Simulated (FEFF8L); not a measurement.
# Fine structure above the Cu K edge of Cu₂O

Cuprite (Cu₂O) (space group Pn3̄m, No. 224), a = 4.260 Å. The EXAFS of the Cu atoms was computed with FEFF from the structure: scattering paths within 4 Å, amplitude factor 1. Left: the oscillations, weighted by k². Right: the size of their Fourier transform over k from 3 to 14.5 1/Å. Ticks at the foot mark the neighbours' distances.

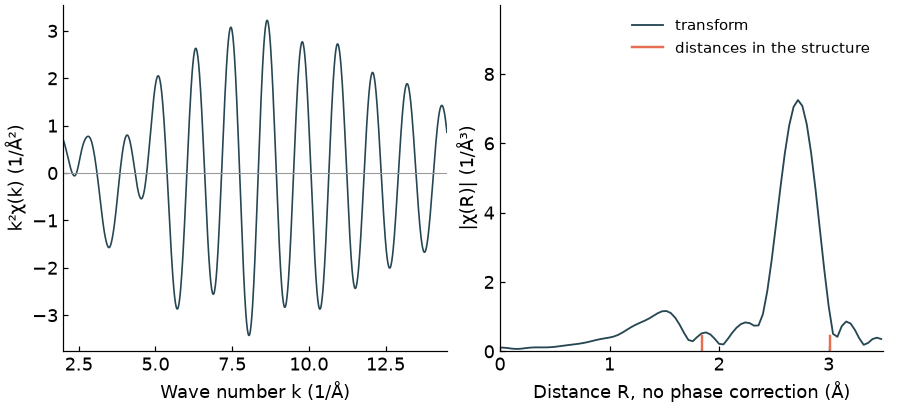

The transform's first clear peak stands at 1.50 Å, 0.34 Å short of the nearest shell (two O at 1.84 Å): without a phase correction peaks appear at too small a distance. Farther out follow 12 Cu at 3.01 Å. The highest peak lies at 2.72 Å. The curves are for 20 K; the thermal damping follows a Debye model with 520 K, an assumed value. One Debye temperature serves for all pairs, so stiff bonds are damped too much and soft ones too little.

Measured cost: 8.1 s on 1 thread of Arm Neoverse N1, shared host (FEFF8L, EXAFS paths, Cu2O, core hole full).
